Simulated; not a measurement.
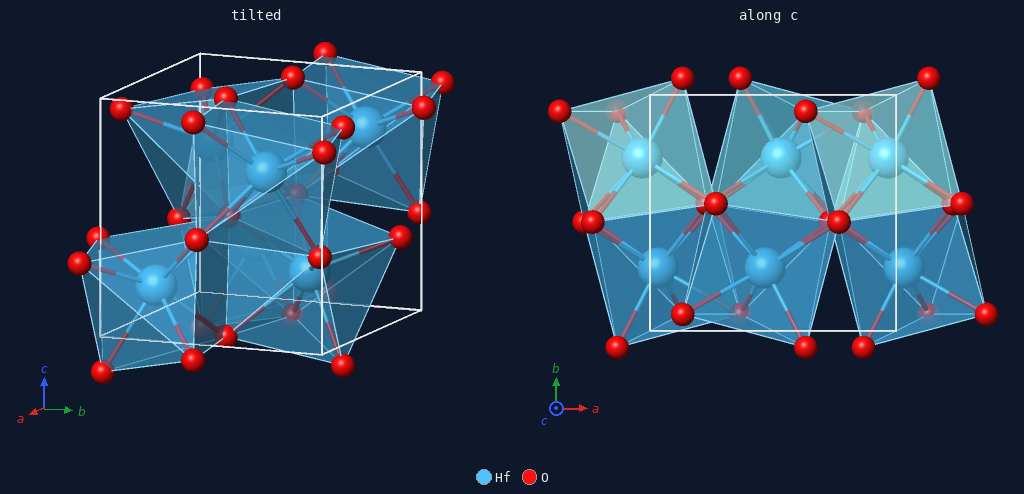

View slightly off an axis and along the c axis, drawn as a polyhedral model. The simulation cell is drawn as a box. Some neighbours outside the box are added.

Input
```yaml
crystal:
  lattice:
    - [5.246505414, 0.0, 0.0]
    - [0.0, 5.0303679133, 0.0]
    - [0.0, 0.0, 5.0592999164]
  atoms:
    - { symbol: Hf, position: [0.0325089217, 0.267018087, 0.2410877183] }
    - { symbol: Hf, position: [0.4674910783, 0.267018087, 0.7410877183] }
    - { symbol: Hf, position: [0.5325089217, 0.732981913, 0.2410877183] }
    - { symbol: Hf, position: [0.9674910783, 0.732981913, 0.7410877183] }
    - { symbol: O, position: [0.3670345754, 0.0700138337, 0.3807677172] }
    - { symbol: O, position: [0.1329654246, 0.0700138337, 0.8807677172] }
    - { symbol: O, position: [0.7321739055, 0.4610930297, 0.4911445644] }
    - { symbol: O, position: [0.7678260945, 0.4610930297, 0.9911445644] }
    - { symbol: O, position: [0.2678260945, 0.5389069703, 0.9911445644] }
    - { symbol: O, position: [0.2321739055, 0.5389069703, 0.4911445644] }
    - { symbol: O, position: [0.8670345754, 0.9299861663, 0.3807677172] }
    - { symbol: O, position: [0.6329654246, 0.9299861663, 0.8807677172] }
kpoints:
  mp_grid: { grid: [6, 6, 6] }
  band_path:
    path:
      - [0.0, 0.0, 0.0]
      - [0.5, 0.0, 0.0]
      - [0.5, 0.5, 0.0]
      - [0.0, 0.5, 0.0]
      - [0.0, 0.0, 0.5]
      - [0.5, 0.0, 0.5]
      - [0.5, 0.5, 0.5]
      - [0.0, 0.5, 0.5]
      - [0.265625, -0.5, 0.354167]
      - [0.1, 0.5, 0.0]
    npoints: 1
hamiltonian:
  xc: pbe
scf:
  occupations: { method: fixed }
  n_extra_bands: 14
magnetization:
  noncollinear: true
  spin_orbit: true
output:
  forces: true
  stress: true
  eigenvalues: true
  write_density: true
  write_potential: true
  elf: true
  volumetric_format: npy
```
Run as:
```sh
dft run input.yaml --threads 4 --pin off --max-ram 7372MiB --backend cpu --events-out ev --progress --plain --runs-dir out
```

Calculation details: DFT, PBE with spin-orbit coupling, plane waves, PAW; a basis cut at 420 eV, 6×6×6 k-mesh, no moments seeded, so the run stays non-magnetic, spinor wavefunctions.

> Is it conducting or gapped at this level?

An insulator at this level, with a gap of 4.38 eV, indirect; the smallest direct gap is 4.63 eV.

> What is the computed pressure?

The computed pressure is 5.5 GPa (compressed: it would expand).

The initial geometry was a structure listed in the Materials Project. Earlier steps of the study may have refined or changed the cell and positions. The program was used for an electronic-structure calculation on it.

At this level of theory the cell isn't at rest (compressed, at 5 GPa), so its distances can differ from those at equilibrium, the more so the softer the solid.

Cost: the run behind this (12 atoms in its input) took 1.9 min (wall time) on 4 threads of Intel Xeon 6975P-C (Granite Rapids), with a peak memory of 3.6 GiB. The host was shared, so the time is rough. The program was a development build.
